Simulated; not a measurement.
# HfO$_{2}$: single-point calculation (part 1 of 2)

The run: single-point calculation of HfO$_{2}$ (slab, 24 atoms in the cell). Method and program: DFT PBE+D3(BJ), scalar-relativistic, plane waves, PAW, no spin polarisation.

The structure derives from an entry of the Crystallography Open Database. It belongs to a series of runs on one base structure; here: the slab at its places in the relaxed adsorbed structure. Figures and captions count atoms from 1; the log counts them from 0 in places.

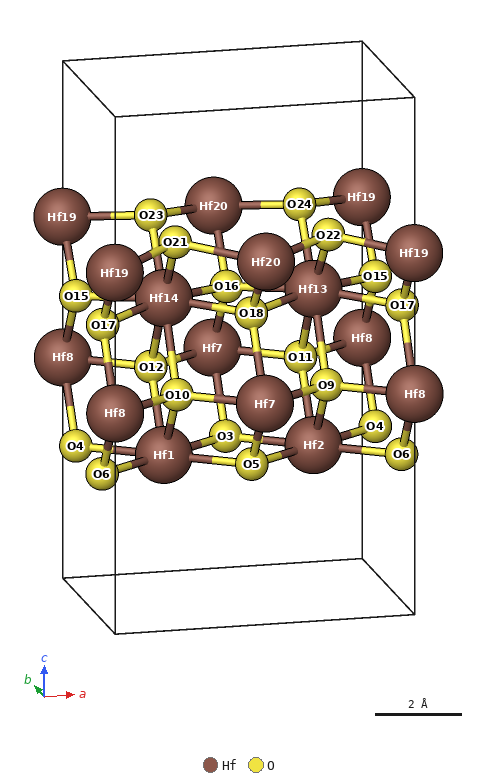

*The structure as given in the input (ball-and-stick view of the cell of the calculation, with the vacuum cut short, seen slightly off an axis; atoms are numbered from 1 in the order of the input). An atom can appear more than once, as a periodic image.*

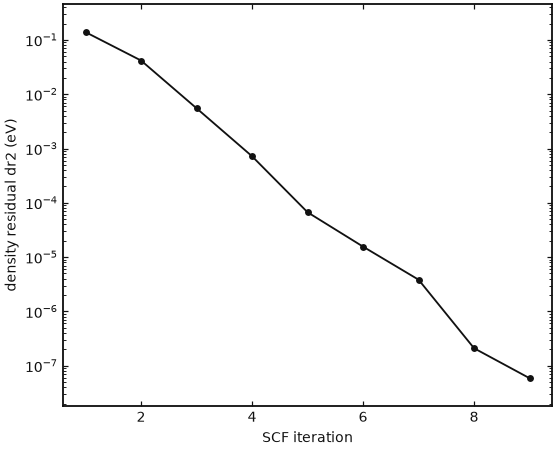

*Convergence of the self-consistent field: density residual dr2 against the SCF iteration.*

The residual falls at every step.

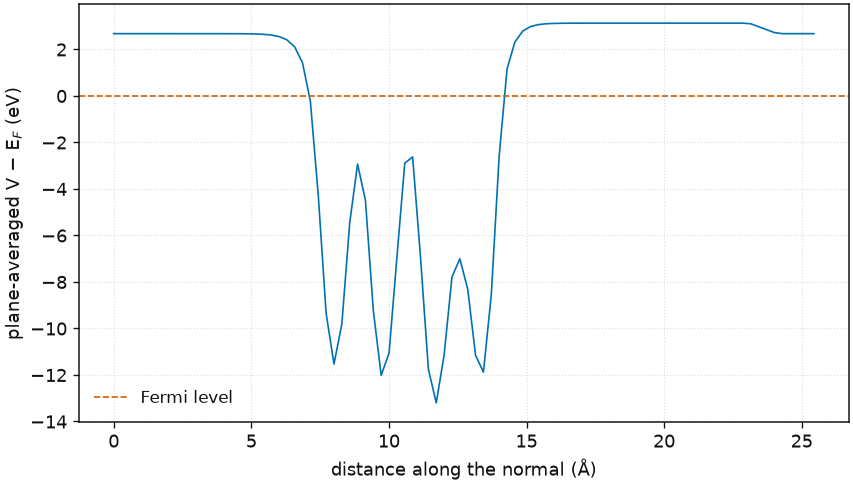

*Plane average of the electrostatic potential energy of an electron across the cell, from the Fermi level.*

The vacuum level lies 3.13 eV above the Fermi level on the upper side and 2.68 eV on the lower.

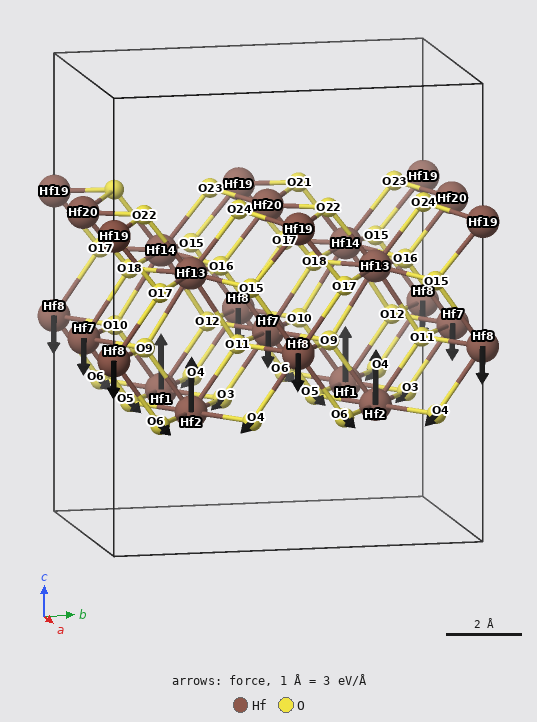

*Forces on the atoms as black arrows (ball-and-stick view of the 1 × 2 repeat of the cell, with the vacuum cut short, seen slightly off an axis; atoms are numbered from 1 in the order of the input); the smallest are left out.*

The largest act on Hf1 (4.58 eV/Å); Hf2 (4.54 eV/Å); Hf8 (3.16 eV/Å); Hf7 (3.09 eV/Å), among others. The geometry is not a stationary point of this energy.

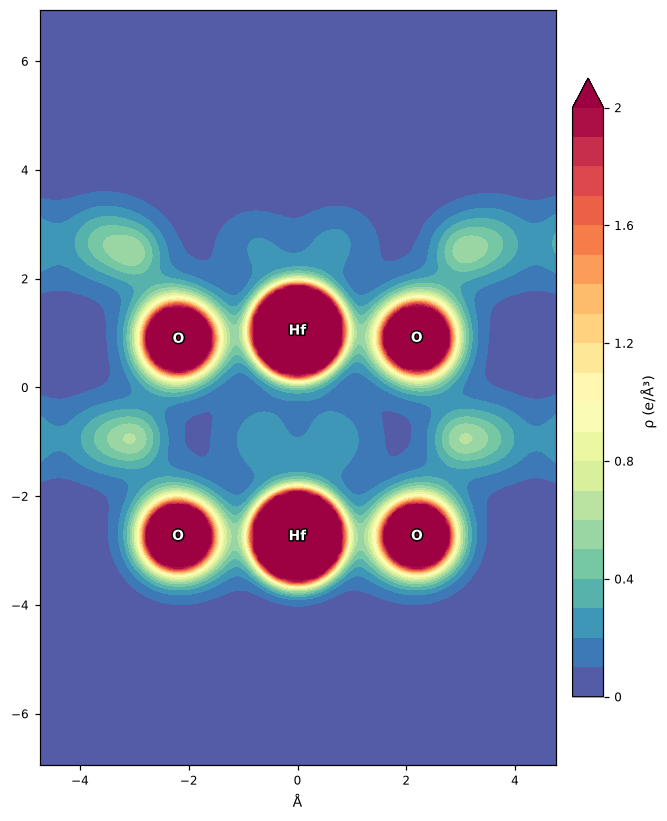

*Valence electron density on the (110) plane of the calculation cell, a cut from vacuum to vacuum.*

The section cuts through Hf and O sites. Hf–O (2.20 Å): ρ at the midpoint is about 0.59 e/Å³. The density dies away to nearly zero in the vacuum. The fields are those of the smooth PAW valence density.

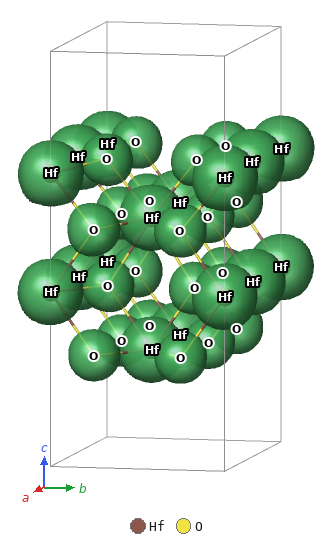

*Isosurface of the valence pseudo-density at 1 e/Å³ (green), seen slightly off an axis. Sticks mark near contacts.*

At this value the density breaks into separate islands; it holds about 80 % of the electrons treated as valence (semicore included). It is pinched off along the Hf–O (2.02 Å), Hf–O (2.10 Å), Hf–O (2.14 Å) and Hf–O (2.19 Å) contacts. On the grid the lowest density along these lines, outside the cores, is 0.86 e/Å³ (Hf–O, 2.02 Å), 0.72 e/Å³ (Hf–O, 2.10 Å), 0.64 e/Å³ (Hf–O, 2.14 Å) and 0.55 e/Å³ (Hf–O, 2.19 Å).

The input and output of the run follow.

Input
```yaml
crystal:
  lattice:
    - [7.1741418973, 0.0, 0.0]
    - [0.0, 5.0728843847, 0.0]
    - [0.0, 0.0, 25.7241064229]
  atoms:
    - { symbol: Hf, position: [0.25, 0.5, 0.310992338] }
    - { symbol: Hf, position: [0.75, 0.5, 0.310992338] }
    - { symbol: O, position: [0.5, 0.75, 0.310992338] }
    - { symbol: O, position: [0.0, 0.75, 0.310992338] }
    - { symbol: O, position: [0.5, 0.25, 0.310992338] }
    - { symbol: O, position: [0.0, 0.25, 0.310992338] }
    - { symbol: Hf, position: [0.5, 0.0, 0.3807143118] }
    - { symbol: Hf, position: [0.0, 0.0, 0.3807143118] }
    - { symbol: O, position: [0.75, 0.25, 0.3807143118] }
    - { symbol: O, position: [0.25, 0.25, 0.3807143118] }
    - { symbol: O, position: [0.75, 0.75, 0.3807143118] }
    - { symbol: O, position: [0.25, 0.75, 0.3807143118] }
    - { symbol: Hf, position: [0.7494957725, 0.4987696282, 0.4576589912] }
    - { symbol: Hf, position: [0.2502880781, 0.5000546526, 0.4579790518] }
    - { symbol: O, position: [-0.001247734, 0.7447664242, 0.4519593422] }
    - { symbol: O, position: [0.5014190838, 0.7424661251, 0.4516986587] }
    - { symbol: O, position: [0.001773494, 0.2495690889, 0.4508019729] }
    - { symbol: O, position: [0.4979682741, 0.2469995594, 0.4526321075] }
    - { symbol: Hf, position: [-0.0009341965, 0.0022963493, 0.5125849501] }
    - { symbol: Hf, position: [0.5028721888, -0.0053450837, 0.5141217936] }
    - { symbol: O, position: [0.2433769626, 0.2473413181, 0.5238667279] }
    - { symbol: O, position: [0.7547398898, 0.2434879593, 0.5218242872] }
    - { symbol: O, position: [0.2518472799, 0.763730065, 0.5220053707] }
    - { symbol: O, position: [0.7484308973, 0.7603024841, 0.5231179906] }
basis:
  ecutwfc: 420
kpoints:
  mp_grid: { grid: [2, 3, 1] }
hamiltonian:
  xc: pbe
  dispersion: d3bj
scf:
  occupations: { method: gaussian, width: 0.05 }
output:
  forces: true
  eigenvalues: true
  write_density: true
  volumetric_format: npy
efield:
  axis: 3
  dipole_correction: true
  ramp_width: 0.04
```

Launch command:
```bash
dft run input.yaml --threads 4 --pin off --max-ram 10240MiB --backend cpu --events-out ev --progress --plain --runs-dir out
```

What the program printed
```
Engine: dft, x86_64-unknown-linux-gnu
Pseudopotentials: kind: paw
Pseudopotential: Hf, paw, valence charge 26, recommended cutoff 420 eV (normal), Hf.paw
Pseudopotential: O, paw, valence charge 6, recommended cutoff 420 eV (normal), O.paw
Functional definition: PBE
  parameter kappa = 0.804
  parameter beta = 0.06672455060314922
  exchange = pbe_x(kappa = kappa, mu = beta*pi^2/3)
  correlation = pbe_c(beta = beta)
Crystal: 24 atoms, lattice volume = 936.193 Å³
Basis set: ecut = 420 eV, 18299 PW (Γ), exchange–correlation on 96×72×360 points (8 copies of the dense FFT grid, shifted against one another)
Bands: 183, of which v1, the nominal top of the filled ones, is band 152 counted from 1 (151 counted from 0)
Symmetry: 1 space group operations
Space group: P1 (ITA 1), of the structure as read, at distance tolerance 9.8e-5 Å
k-points: 4 of 6 (time reversal used)
Non-local potential: Hf, projectors of the file, l = 0: 3, l = 1: 2, l = 2: 2, l = 3: 3
Non-local potential: O, projectors of the file, l = 0: 2, l = 1: 2, l = 2: 1
PAW form: soft (Blöchl's): semilocal exchange-correlation on the pseudo side does not see the compensation charge
PAW one-centre angular grid: Hf, 590 points (default); XC on 64 Gauss nodes
PAW one-centre angular grid: O, 110 points (default); XC on 64 Gauss nodes
Initial density: superposition of atomic densities (neutral atoms: chi_scale 0, normalization atom), corrected by the library's trained network
Initial wavefunctions: pseudopotential atomic-orbital guess
Functional: x = pbe(κ = 0.804, μ = 0.2195149727645171), c = pbe(β = 0.06672455060314922)
SCF iter   1: F=—  HF=-134887.561448 eV  |F-HF|=—  |Δ(HF+E_count)|=         —  Δρ=3.62e-3  dr2=1.39e-1  ethr=1.77e-3  p=-0.100 e·Å  D=-1.94e-2 V/Å  ΔV_dip=0.50 eV  dr2_dipole=3.73e-5  V_vac-E_F(+/−)=3.60/3.11 eV  ⟨swp⟩=5.8  Hψ=2693  notcnv=0  defer=22
efield: sawtooth ramp at fractional position 0.8974 (placed from the atoms, in the widest stretch of the axis that holds none; the zero of the levels goes with the place), width 0.0400; the density the first Hamiltonian is built on has a dipole p = -0.100 e·Å; the dipole correction subtracts the counter field D = -1.94e-2 V/Å, which shifts the + side's vacuum level by +0.50 eV against the − side's; the planar-averaged density in the ramp window peaks in size at 4.5e-6 e/Å³
preconditioner: auto → Resta (q_TF=auto, 2.262 Å⁻¹)  ε∞=2.4  [insulator: Δε(μ)=1.852 eV  Ē_g=17.104 eV  σ=0.050 eV  W_gap=1.00  n_scr=176 (ndim 8)  ℏωp=20.6 eV  f_vac=0.680  D(μ)=0.00/eV (n_scr^D=0)  ε∞_Penn≈2.4  vacuum switching on, ρ_ref=2.1e-2 e/Å³]
SCF iter   2: F=—  HF=-134887.570524 eV  |F-HF|=—  |Δ(HF+E_count)|=   9.08e-3  Δρ=2.51e-3  dr2=4.17e-2  ethr=4.57e-5  p=-0.099 e·Å  D=-1.91e-2 V/Å  ΔV_dip=0.49 eV  dr2_dipole=1.27e-4  V_vac-E_F(+/−)=3.31/2.81 eV  ⟨swp⟩=2.0  Hψ=1434  notcnv=0  defer=101
SCF iter   3: F=—  HF=-134887.564845 eV  |F-HF|=—  |Δ(HF+E_count)|=   5.68e-3  Δρ=8.15e-4  dr2=5.51e-3  ethr=1.37e-5  p=-0.093 e·Å  D=-1.81e-2 V/Å  ΔV_dip=0.46 eV  dr2_dipole=2.59e-6  V_vac-E_F(+/−)=3.28/2.81 eV  ⟨swp⟩=2.0  Hψ=1089  notcnv=0  defer=101
SCF iter   4: F=—  HF=-134887.566941 eV  |F-HF|=—  |Δ(HF+E_count)|=   2.10e-3  Δρ=2.63e-4  dr2=7.20e-4  ethr=1.81e-6  p=-0.093 e·Å  D=-1.79e-2 V/Å  ΔV_dip=0.46 eV  dr2_dipole=6.38e-6  V_vac-E_F(+/−)=3.16/2.70 eV  ⟨swp⟩=3.2  Hψ=1448  notcnv=0  defer=101
SCF iter   5: F=—  HF=-134887.567019 eV  |F-HF|=—  |Δ(HF+E_count)|=   7.78e-5  Δρ=9.01e-5  dr2=6.70e-5  ethr=2.37e-7  p=-0.091 e·Å  D=-1.76e-2 V/Å  ΔV_dip=0.45 eV  dr2_dipole=5.61e-8  V_vac-E_F(+/−)=3.13/2.68 eV  ⟨swp⟩=2.0  Hψ=1203  notcnv=0  defer=101
SCF iter   6: F=—  HF=-134887.566865 eV  |F-HF|=—  |Δ(HF+E_count)|=   1.54e-4  Δρ=4.44e-5  dr2=1.56e-5  ethr=2.20e-8  p=-0.091 e·Å  D=-1.76e-2 V/Å  ΔV_dip=0.45 eV  dr2_dipole=1.64e-9  V_vac-E_F(+/−)=3.13/2.68 eV  ⟨swp⟩=2.2  Hψ=1175  notcnv=0  defer=101
SCF iter   7: F=—  HF=-134887.566875 eV  |F-HF|=—  |Δ(HF+E_count)|=   1.00e-5  Δρ=1.98e-5  dr2=3.84e-6  ethr=5.14e-9  p=-0.091 e·Å  D=-1.76e-2 V/Å  ΔV_dip=0.45 eV  dr2_dipole=1.06e-9  V_vac-E_F(+/−)=3.13/2.68 eV  ⟨swp⟩=2.0  Hψ=1193  notcnv=0  defer=101
SCF iter   8: F=—  HF=-134887.566876 eV  |F-HF|=—  |Δ(HF+E_count)|=   4.17e-7  Δρ=5.03e-6  dr2=2.10e-7  ethr=1.26e-9  p=-0.091 e·Å  D=-1.76e-2 V/Å  ΔV_dip=0.45 eV  dr2_dipole=1.75e-9  V_vac-E_F(+/−)=3.13/2.68 eV  ⟨swp⟩=2.0  Hψ=1220  notcnv=0  defer=101
SCF iter   9: F=-134887.566876 eV  HF=-134887.566876 eV  |F-HF|=2.78e-8  |Δ(HF+E_count)|=   1.91e-7  Δρ=2.56e-6  dr2=5.89e-8  ethr=3.29e-11  p=-0.091 e·Å  D=-1.76e-2 V/Å  ΔV_dip=0.45 eV  dr2_dipole=1.15e-9  V_vac-E_F(+/−)=3.13/2.68 eV  ⟨swp⟩=16.8  Hψ=4078  notcnv=0
SCF 1 converged in 9 iterations: F = -134887.566876 eV  dr2 = 5.89e-8
  greatest PAW one-centre occupation: 0.999 electrons in one spin orbital (limit 2), on the Hf atom at site 7 (counted from 0), in its partial waves of l = 3
SCF converged after 9 iterations
Free energy (F): -134887.566876 eV
Harris-Foulkes:  -134887.566876 eV  (|F-HF|=2.78e-8)
Internal energy: -134887.566876 eV  (E = F + TS)
E sigma→0 (E₀):  -134887.566876 eV
Fermi energy:    2.860377 eV
Dipole field:    D = -0.017582 V/Å  (p = -0.090965 e·Å, saw-weighted, corrected)
Work function:   Φ+ = 3.1277 eV   Φ− = 2.6754 eV
Levels:          The Fermi level and band energies are counted from a zero that moves with the ramp; work functions are not
--- Per-component energies (eV) ---
  E_band       = -4165.474474
  E_kinetic    = 6145.987579
  E_local      = -570109.087213  (includes V_loc(G=0)·N_el)
  E_nonlocal   = -9181.061359
  E_hartree    = 280877.632016
  E_xc         = -3572.253601
  E_vxc        = -3624.915951  (∫ρ·V_xc dr)
  E_paw        = -57936.496007  (= ΣΔE_a)
  E_vpaw       = 10848.468818  (= ΣTr[D̂ρ^β])
  E_aug_tail   = 0.039495  (compensation charges beyond the density's cutoff)
  E_efield     = 0.000800  (sawtooth field / dipole correction)
  E_vefield    = -0.197618  (∫n·V_field dr)
  E_ewald      = 218891.543707
  E_disp       = -3.872293  (pairwise vdW)
  E_smearing   = -0.000000  (= −TS)
  E_closure    = -0.000000  (closes the sum)
  Σ components = -134887.566876   (vs F -134887.566876, Δ=0.00e0)
```

Cost: the PBE+D3(BJ) single point behind this (24 atoms in its input) took 25 s of wall time on 4 threads of Intel Xeon Platinum 8259CL (Skylake/Cascade Lake), with a peak memory of 2.7 GiB. The host was shared, and the program was a development build.
